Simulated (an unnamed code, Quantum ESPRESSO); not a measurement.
# RbPbCl3 (Pm-3m): third-order response, part 2 of 3

Aim: Raman and infrared lines of RbPbCl3 (Pm-3m).

Quantum ESPRESSO 8.0 development, patched; DFT LDA, scalar-relativistic, plane waves, PseudoDojo norm-conserving pseudopotentials.

So far. Step 2 (A probe with smearing): A gap of 2.0 eV opens on this mesh, so the crystal is taken as an insulator; the start stands at -2.6 GPa. The relaxed cell has a = 5.504 Å (conventional setting).

**5. Self-consistent run for the response**

The response is built on this ground state, so it is converged far tighter than an energy would need. With a gap, occupations are fixed, which also allows the response to an electric field.

File scf.in:

```
 &control
    calculation='scf',
    prefix='x',
    outdir='./tmp',
    pseudo_dir='./pseudo',
    tprnfor=.true.,
    tstress=.true.,
 /
 &system
    ibrav=0,
    nat=5,
    ntyp=3,
    ecutwfc=48.0,
    occupations='fixed',
    nbnd=24,
 /
 &electrons
    conv_thr=1.0d-12,
    mixing_beta=0.7,
    electron_maxstep=100,
 /
ATOMIC_SPECIES
 Rb     85.4678  Rb.upf
 Pb    207.2000  Pb.upf
 Cl     35.4500  Cl.upf
CELL_PARAMETERS angstrom
     5.504473335    0.000000000    0.000000000
     0.000000000    5.504473335    0.000000000
     0.000000000    0.000000000    5.504473335
ATOMIC_POSITIONS crystal
 Rb     0.500000000   0.500000000   0.500000000
 Pb     0.000000000   0.000000000   0.000000000
 Cl     0.500000000   0.000000000   0.000000000
 Cl     0.000000000   0.500000000   0.000000000
 Cl     0.000000000   0.000000000   0.500000000
K_POINTS automatic
 4 4 4 0 0 0
```

The run is started by

```sh
OMP_NUM_THREADS=1 mpirun -n 4 pw.x -nk 4 -in scf.in > scf.out
```

The log of the run:

```text
[banners, grids, parts of the stress and lines that vanish by symmetry left out]
[banner, memory and clock lines left out]
Program PWSCF v.8.0dev

[...]
kinetic-energy cutoff     =      48.0000  Ry
     charge density cutoff     =     192.0000  Ry
     scf convergence threshold =      1.0E-12
[...]
Exchange-correlation= SLA-PW-NOGX-NOGC
                           (   1   4   0   0   0   0   0)
[...]
48 Sym. Ops., with inversion, found
[...]
number of k points=    10
[...]
End of self-consistent calculation
[...]
highest occupied, lowest unoccupied level (ev):     4.1405    5.6637
!    total energy              =    -293.64548564 Ry
[...]
convergence has been achieved in  12 iterations
[...]
atom    1 type  1   force =     0.00000000    0.00000000    0.00000000
     atom    2 type  2   force =     0.00000000    0.00000000    0.00000000
     atom    3 type  3   force =     0.00000000    0.00000000    0.00000000
     atom    4 type  3   force =     0.00000000    0.00000000    0.00000000
     atom    5 type  3   force =     0.00000000    0.00000000    0.00000000
     Total force =     0.000000     Total SCF correction =     0.000000
[...]
total   stress  (Ry/bohr**3)                   (kbar)     P=       -0.15
[...]
XML data file, charge density, pseudopotentials, collected wavefunctions
```

The cell stands at -0.015 GPa, close enough for phonons.

**6. Linear response at Γ**

At q = 0 one unit cell holds all displacements; symmetry groups them into irreducible representations that are solved one by one. The response to a field gives ε∞ and the Born charges, which polar modes need. Third-order response adds the Raman tensors.

File ph.in:

```
phonons
 &inputph
    prefix='x',
    outdir='./tmp',
    fildyn='g.dyn',
    tr2_ph=1.0d-18,
    epsil=.true.,
    lraman=.true.,
    elop=.true.,
 /
0.000000000000 0.000000000000 0.000000000000
```

The run is started by

```sh
OMP_NUM_THREADS=1 mpirun -n 4 ph.x -nk 4 -in ph.in > ph.out
```

The log of the run:

```text
[banners, grids, parts of the stress and lines that vanish by symmetry left out]
[banner, memory and clock lines left out]
Program PHONON v.8.0dev

[...]
(   1q-points):
[...]
Exchange-correlation= PW
                           (   1   4   0   0   0   0   0)
[...]
kinetic-energy cut-off    =      48.0000  Ry
     charge density cut-off    =     192.0000  Ry
     convergence threshold     =      1.0E-18
[...]
Exchange-correlation= PW
                           (   1   4   0   0   0   0   0)
[...]
q = (   0.0000000   0.0000000   0.0000000 )
     49 Sym.Ops. (with q -> -q+G )
     G cutoff =  526.2241  (  50685 G-vectors)     FFT grid: ( 45, 45, 45)
     number of k points=    10
[...]
Mode symmetry, O_h (m-3m)  point group:
[...]
Dielectric constant
[...]
End of electric fields calculation
          Dielectric constant in cartesian axis
          (       5.513699981       0.000000000       0.000000000 )
          (       0.000000000       5.513699981       0.000000000 )
          (       0.000000000       0.000000000       5.513699981 )
          Effective charges (d Force / dE) in cartesian axis without acoustic sum rule applied (asr)
           atom    1  Rb    Mean Z*:        1.28059
      Ex  (        1.28059        0.00000        0.00000 )
      Ey  (        0.00000        1.28059        0.00000 )
      Ez  (        0.00000        0.00000        1.28059 )
           atom    2  Pb    Mean Z*:        3.94118
      Ex  (        3.94118        0.00000        0.00000 )
      Ey  (        0.00000        3.94118        0.00000 )
      Ez  (        0.00000        0.00000        3.94118 )
           atom    3  Cl    Mean Z*:       -1.96717
      Ex  (       -4.94596        0.00000        0.00000 )
      Ey  (        0.00000       -0.47778        0.00000 )
      Ez  (        0.00000        0.00000       -0.47778 )
           atom    4  Cl    Mean Z*:       -1.96717
      Ex  (       -0.47778        0.00000        0.00000 )
      Ey  (        0.00000       -4.94596        0.00000 )
      Ez  (        0.00000        0.00000       -0.47778 )
           atom    5  Cl    Mean Z*:       -1.96717
      Ex  (       -0.47778        0.00000        0.00000 )
      Ey  (        0.00000       -0.47778        0.00000 )
      Ez  (        0.00000        0.00000       -4.94596 )
          Effective charges Sum: Mean:       -0.67974
[...]
Effective charges (d Force / dE) in cartesian axis with asr applied:
           atom    1  Rb    Mean Z*:        1.41654
[...]
atom    2  Pb    Mean Z*:        4.07713
[...]
atom    3  Cl    Mean Z*:       -1.83122
[...]
atom    4  Cl    Mean Z*:       -1.83122
[...]
atom    5  Cl    Mean Z*:       -1.83122
[...]
Dielectric constant from finite-differences
          (       5.513228647       0.000000000       0.000000000 )
          (       0.000000000       5.513228647       0.000000000 )
          (       0.000000000       0.000000000       5.513228647 )
[...]
(       0.000000000       0.000000000       0.000000000 )
          (       0.000000000       0.000000000       0.000000000 )
          (       0.000000000      -0.000000000       0.000000000 )
          (       0.000000000       0.000000000      -0.000000000 )
          (       0.000000000       0.000000000       0.000000000 )
          (      -0.000000000       0.000000000       0.000000000 )
          (       0.000000000      -0.000000000       0.000000000 )
          (       0.000000000       0.000000000       0.000000000 )
[...]
(       0.000000000       0.000000000       0.000000000 )
          (      -0.000000000       0.000000000       0.000000000 )
          (       0.000000000       0.000000000       0.000000000 )
          (       0.000000000       0.000000000       0.000000000 )
          (       0.000000000       0.000000000       0.000000000 )
[...]
Representation #   1 modes #   1   2   3
[...]
End of self-consistent calculation
     Convergence has been achieved
     Representation #   2 modes #   4   5   6
[...]
End of self-consistent calculation
     Convergence has been achieved
     Representation #   3 modes #   7   8   9
[...]
End of self-consistent calculation
     Convergence has been achieved
     Representation #   4 modes #  10  11  12
[...]
End of self-consistent calculation
     Convergence has been achieved
     Representation #   5 modes #  13  14  15
[...]
End of self-consistent calculation
     Convergence has been achieved
[...]
Dielectric constant in cartesian axis
          (       5.513699981       0.000000000       0.000000000 )
          (       0.000000000       5.513699981       0.000000000 )
          (       0.000000000       0.000000000       5.513699981 )
          Effective charges (d Force / dE) in cartesian axis without acoustic sum rule applied (asr)
           atom    1  Rb    Mean Z*:        1.28059
      Ex  (        1.28059        0.00000        0.00000 )
      Ey  (        0.00000        1.28059        0.00000 )
      Ez  (        0.00000        0.00000        1.28059 )
           atom    2  Pb    Mean Z*:        3.94118
      Ex  (        3.94118        0.00000        0.00000 )
      Ey  (        0.00000        3.94118        0.00000 )
      Ez  (        0.00000        0.00000        3.94118 )
           atom    3  Cl    Mean Z*:       -1.96717
      Ex  (       -4.94596        0.00000        0.00000 )
      Ey  (        0.00000       -0.47778        0.00000 )
      Ez  (        0.00000        0.00000       -0.47778 )
           atom    4  Cl    Mean Z*:       -1.96717
      Ex  (       -0.47778        0.00000        0.00000 )
      Ey  (        0.00000       -4.94596        0.00000 )
      Ez  (        0.00000        0.00000       -0.47778 )
           atom    5  Cl    Mean Z*:       -1.96717
      Ex  (       -0.47778        0.00000        0.00000 )
      Ey  (        0.00000       -0.47778        0.00000 )
      Ez  (        0.00000        0.00000       -4.94596 )
          Effective charges Sum: Mean:       -0.67974
[...]
Effective charges (d Force / dE) in cartesian axis with asr applied:
           atom    1  Rb    Mean Z*:        1.41654
[...]
atom    2  Pb    Mean Z*:        4.07713
[...]
atom    3  Cl    Mean Z*:       -1.83122
[...]
atom    4  Cl    Mean Z*:       -1.83122
[...]
atom    5  Cl    Mean Z*:       -1.83122
[...]
q = (    0.000000000   0.000000000   0.000000000 )
[...]
freq (    1) =      -1.767967 [THz] =     -58.973042 [cm-1]
     freq (    2) =      -1.767967 [THz] =     -58.973042 [cm-1]
     freq (    3) =      -1.767967 [THz] =     -58.973042 [cm-1]
     freq (    4) =      -1.527341 [THz] =     -50.946616 [cm-1]
     freq (    5) =      -1.527341 [THz] =     -50.946616 [cm-1]
     freq (    6) =      -1.527341 [THz] =     -50.946616 [cm-1]
     freq (    7) =       0.008258 [THz] =       0.275471 [cm-1]
     freq (    8) =       0.008258 [THz] =       0.275471 [cm-1]
     freq (    9) =       0.008258 [THz] =       0.275471 [cm-1]
     freq (   10) =       1.053845 [THz] =      35.152482 [cm-1]
     freq (   11) =       1.053845 [THz] =      35.152482 [cm-1]
     freq (   12) =       1.053845 [THz] =      35.152482 [cm-1]
     freq (   13) =       5.091582 [THz] =     169.836909 [cm-1]
     freq (   14) =       5.091582 [THz] =     169.836909 [cm-1]
     freq (   15) =       5.091582 [THz] =     169.836909 [cm-1]
[...]
Mode symmetry, O_h (m-3m)  point group:
     freq (   1-   3) =        -59.0  [cm-1]   --> T_1u G_15  G_4- I
     freq (   4-   6) =        -50.9  [cm-1]   --> T_2u G_25  G_5-
     freq (   7-   9) =          0.3  [cm-1]   --> T_1u G_15  G_4- I
     freq (  10-  12) =         35.2  [cm-1]   --> T_1u G_15  G_4- I
     freq (  13-  15) =        169.8  [cm-1]   --> T_1u G_15  G_4- I
```

Read from the output:

```yaml
miss_of_the_charge_sum_rule: 0.6798 e
largest_acoustic_frequency_at_the_zone_centre_before_the_sum_rule: 0.28 cm⁻¹
highest_optical_zone_centre_mode_no_lo_to_term: 169.8 cm⁻¹
lowest_optical_zone_centre_mode: -58.97 cm⁻¹
mean_high_frequency_dielectric_constant: 5.514
largest_born_charge_in_size_third_of_the_trace: 3.941 e
```

Born charge (rows field, columns displacement), before the sum rule (e), principal values of the symmetric part by kind of site:

```csv
atom,atoms with these values,low,middle,high,mean
Rb1,1,1.28,1.28,1.28,1.28
Pb2,1,3.94,3.94,3.94,3.94
Cl3,3,-4.95,-0.48,-0.48,-1.97
```

In full for Pb2:

```
3.94 0.00 0.00
0.00 3.94 0.00
0.00 0.00 3.94
```

High-frequency dielectric tensor:

```
5.51 0.00 0.00
0.00 5.51 0.00
0.00 0.00 5.51
```

The acoustic modes at Γ come out as far as 0.3 cm⁻¹ from zero, where they should vanish, a small numerical error; the Born charges miss their sum rule by 0.68 e, too much: mesh or cutoff is short for the field response. The lowest optical mode is imaginary, 59i cm⁻¹, an instability at this level and on this k mesh.

**7. Modes with the sum rule**

A rigid shift of the crystal must cost nothing, but grids and finite bases break this; the acoustic sum rule is imposed before the matrix is diagonalised again. With Born charges the intensities follow; a static dielectric tensor has no meaning with imaginary modes.

File dynmat.in:

```
 &input
    fildyn='g.dyn',
    asr='simple',
    fileig='dynmat.eig',
    lperm=.true.,
 /
```

The run is started by

```sh
dynmat.x -in dynmat.in > dynmat.out
```

The log of the run:

```text
[banner, memory and clock lines left out]
Program DYNMAT v.8.0dev

     Reading Dynamical Matrix from file g.dyn
     ...Force constants read
     ...epsilon and Z* read
     ...Raman cross sections read
     Warning: the effective charges add up to -0.6797, and the sum rule sets the sum to  0.0000.
     For an ion set tot_charge. Else the cell is too small or the k points are too few
     A direction for q was not specified:TO-LO splitting will be absent

     Polarizability (A^3 units)
     multiply by 0.399271 for Clausius-Mossotti correction (not under assume_isolated = 'mt')
        59.905976    0.000000    0.000000
         0.000000   59.905976    0.000000
         0.000000    0.000000   59.905976

     IR activities are in (D/A)^2/amu units

# mode   [cm-1]    [THz]      IR
    1    -58.96   -1.7676    0.5288
    2    -58.96   -1.7676    0.5288
    3    -58.96   -1.7676    0.5288
    4    -50.93   -1.5267    0.0000
    5    -50.93   -1.5267    0.0000
    6    -50.93   -1.5267    0.0000
    7     -0.00   -0.0000    0.0000
    8      0.00    0.0000    0.0000
    9      0.00    0.0000    0.0000
   10     35.16    1.0539    0.1438
   11     35.16    1.0539    0.1438
   12     35.16    1.0539    0.1438
   13    169.84    5.0915   16.9293
   14    169.84    5.0915   16.9293
   15    169.84    5.0915   16.9293

Electronic dielectric permittivity tensor (relative, adimensional)
         5.513700    0.000000    0.000000
         0.000000    5.513700    0.000000
         0.000000    0.000000    5.513700

 ... with zone-center polar mode contributions
        14.507105    0.000000   -0.000000
         0.000000   14.507105   -0.000000
        -0.000000   -0.000000   14.507105

[end of the log left out, with the tail of the file of modes that dynmat.x writes under the same name]
```

Numbers from this step:

* lowest optical zone-centre mode: -58.96 cm⁻¹

Unit eigenvectors of the mass-weighted matrix after the sum rule; no LO-TO term. The modes at Γ (shares of kinetic energy by element, %) (negative means imaginary):

```csv
mode,frequency (cm⁻¹),Rb %,Pb %,Cl %
1,-59.0,38,0,62
2,-59.0,38,0,62
3,-59.0,38,0,62
4,-50.9,0,0,100
5,-50.9,0,0,100
6,-50.9,0,0,100
7,0.0,21,52,27
8,0.0,21,52,27
9,0.0,21,52,27
10,35.2,40,34,26
11,35.2,40,34,26
12,35.2,40,34,26
13,169.8,0,14,86
14,169.8,0,14,86
15,169.8,0,14,86
```

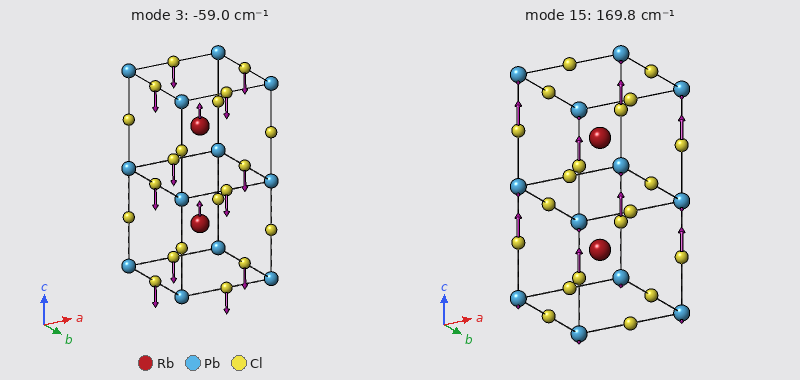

Displacement patterns of modes 3 and 15 at Γ; arrows are exaggerated. 1×1×2 cells are drawn. Some periodic images of atoms are drawn too.

Degenerate modes summed, no LO-TO term; imaginary modes left out. Infrared lines, with heights relative to the strongest:

```csv
position (cm⁻¹),lines merged,"IR intensity, relative"
35,3,0.8
170,3,100
```

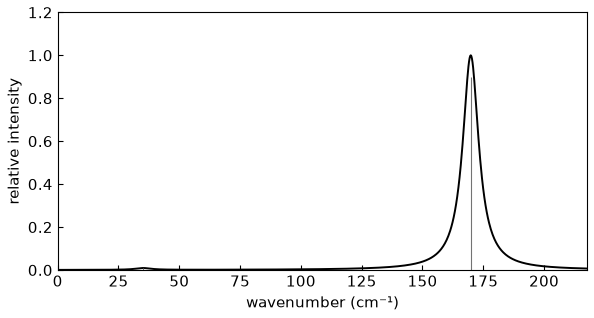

The infrared spectrum, broadened with Lorentzians of width 8 cm⁻¹; bars mark the lines.

The rule moves no optical mode by more than 0.1 cm⁻¹.

**8. Sum rules set otherwise (asr crystal)**

The rule can be imposed in more than one way; the choices should agree where the raw error is small.

File dynmat.in:

```
 &input
    fildyn='g.dyn',
    asr='crystal',
    fileig='dynmat.eig',
    lperm=.true.,
 /
```

The run is started by

```sh
dynmat.x -in dynmat.in > dynmat.out
```

The log of the run:

```text
[banner, memory and clock lines left out]
Program DYNMAT v.8.0dev

     Reading Dynamical Matrix from file g.dyn
     ...Force constants read
     ...epsilon and Z* read
     ...Raman cross sections read
     Warning: the effective charges add up to -0.6797, and the sum rule sets the sum to  0.0000.
     For an ion set tot_charge. Else the cell is too small or the k points are too few
     Acoustic Sum Rule: || Z*(ASR) - Z*(orig)|| =    5.265252E-01
     Acoustic Sum Rule: ||dyn(ASR) - dyn(orig)||=    1.830661E-05
     A direction for q was not specified:TO-LO splitting will be absent

     Polarizability (A^3 units)
     multiply by 0.399271 for Clausius-Mossotti correction (not under assume_isolated = 'mt')
        59.905976    0.000000    0.000000
         0.000000   59.905976    0.000000
         0.000000    0.000000   59.905976

     IR activities are in (D/A)^2/amu units

# mode   [cm-1]    [THz]      IR
    1    -58.97   -1.7678    0.5287
    2    -58.97   -1.7678    0.5287
    3    -58.97   -1.7678    0.5287
    4    -50.95   -1.5273    0.0000
    5    -50.95   -1.5273    0.0000
    6    -50.95   -1.5273    0.0000
    7     -0.00   -0.0000    0.0000
    8      0.00    0.0000    0.0000
    9      0.00    0.0000    0.0000
   10     35.16    1.0542    0.1439
   11     35.16    1.0542    0.1439
   12     35.16    1.0542    0.1439
   13    169.84    5.0916   16.9293
   14    169.84    5.0916   16.9293
   15    169.84    5.0916   16.9293

Electronic dielectric permittivity tensor (relative, adimensional)
         5.513700    0.000000    0.000000
         0.000000    5.513700    0.000000
         0.000000    0.000000    5.513700

 ... with zone-center polar mode contributions
        14.507070   -0.000000    0.000000
        -0.000000   14.507070   -0.000000
         0.000000   -0.000000   14.507070

[end of the log left out, with the tail of the file of modes that dynmat.x writes under the same name]
```

This step gave:

| Quantity | Value |
| --- | --- |
| lowest optical zone-centre mode | -58.97 cm⁻¹ |

Zone-centre frequencies as printed; negative means imaginary. Modes:

```csv
mode,frequency (cm⁻¹)
1,-58.97
2,-58.97
3,-58.97
4,-50.95
5,-50.95
6,-50.95
7,0
8,0
9,0
10,35.16
11,35.16
12,35.16
13,169.8
14,169.8
15,169.8
```

Against the first rule no mode moves by more than 0.1 cm⁻¹.

**9. Sum rules set otherwise: a sum rule for molecules or wires on a crystal**

This rule also removes rotations, which suits wires and not a crystal; it is tried to see the harm.

File dynmat.in:

```
 &input
    fildyn='g.dyn',
    asr='one-dim',
    fileig='dynmat.eig',
    lperm=.true.,
 /
```

The run is started by

```sh
dynmat.x -in dynmat.in > dynmat.out
```

The log of the run:

```text
[banner, memory and clock lines left out]
Program DYNMAT v.8.0dev

     Reading Dynamical Matrix from file g.dyn
     ...Force constants read
     ...epsilon and Z* read
     ...Raman cross sections read
     Warning: the effective charges add up to -0.6797, and the sum rule sets the sum to  0.0000.
     For an ion set tot_charge. Else the cell is too small or the k points are too few
asr rotation axis in 1D system=    3
     Acoustic Sum Rule: || Z*(ASR) - Z*(orig)|| =    5.265252E-01
     Acoustic Sum Rule: ||dyn(ASR) - dyn(orig)||=    1.172452E-02
     Message from routine dynmat:
     WARNING: the charges keep any dipole. Ignore the strengths of the modes set to zero; with q typed a rigid rotation may get a frequency
     A direction for q was not specified:TO-LO splitting will be absent

     Polarizability (A^3 units)
     multiply by 0.399271 for Clausius-Mossotti correction (not under assume_isolated = 'mt')
        59.905976    0.000000    0.000000
         0.000000   59.905976    0.000000
         0.000000    0.000000   59.905976

     IR activities are in (D/A)^2/amu units

# mode   [cm-1]    [THz]      IR
    1    -60.03   -1.7995    0.3547
    2    -58.97   -1.7678    0.5287
    3    -58.97   -1.7678    0.5287
    4    -50.95   -1.5273    0.0000
    5    -50.95   -1.5273    0.0000
    6     -5.96   -0.1788    0.0177
    7     -0.00   -0.0000    0.0039
    8     -0.00   -0.0000    0.2465
    9      0.00    0.0000    0.0647
   10      0.00    0.0000    0.0011
   11     35.16    1.0542    0.1439
   12     35.16    1.0542    0.1439
   13    169.12    5.0702   16.9132
   14    169.84    5.0916   16.9293
   15    169.84    5.0916   16.9293

Electronic dielectric permittivity tensor (relative, adimensional)
         5.513700    0.000000    0.000000
         0.000000    5.513700    0.000000
         0.000000    0.000000    5.513700

 ... with zone-center polar mode contributions
        13.791318    0.715751   -0.000000
         0.715751   13.791318   -0.000000
        -0.000000   -0.000000   14.507070

[end of the log left out, with the tail of the file of modes that dynmat.x writes under the same name]
```

The program raised no error, yet the settings are not those of a careful run.

The fault: a sum rule for molecules or wires on a crystal; 1 optical mode is projected out to zero frequency, as if it were a rotation.

For a crystal the rule has to be 'simple' or 'crystal'.

Zone-centre frequencies as printed; negative means imaginary. Modes:

```csv
mode,frequency (cm⁻¹)
1,-60.03
2,-58.97
3,-58.97
4,-50.95
5,-50.95
6,-5.96
7,0
8,0
9,0
10,0
11,35.16
12,35.16
13,169.1
14,169.8
15,169.8
```

[end of part 2 of 3]

[Host names and launcher messages were left out of these logs when they were recorded.]

[Logs are printed without paths, hosts, clocks, repeated set-up lines and the standing remarks that a program may print on its own settings, such as how far it seeks lower states.]

[Hosts, paths, dates, database ids (printed as entryN), source tags and the programs' standing remarks are cut or masked in the printed files.]
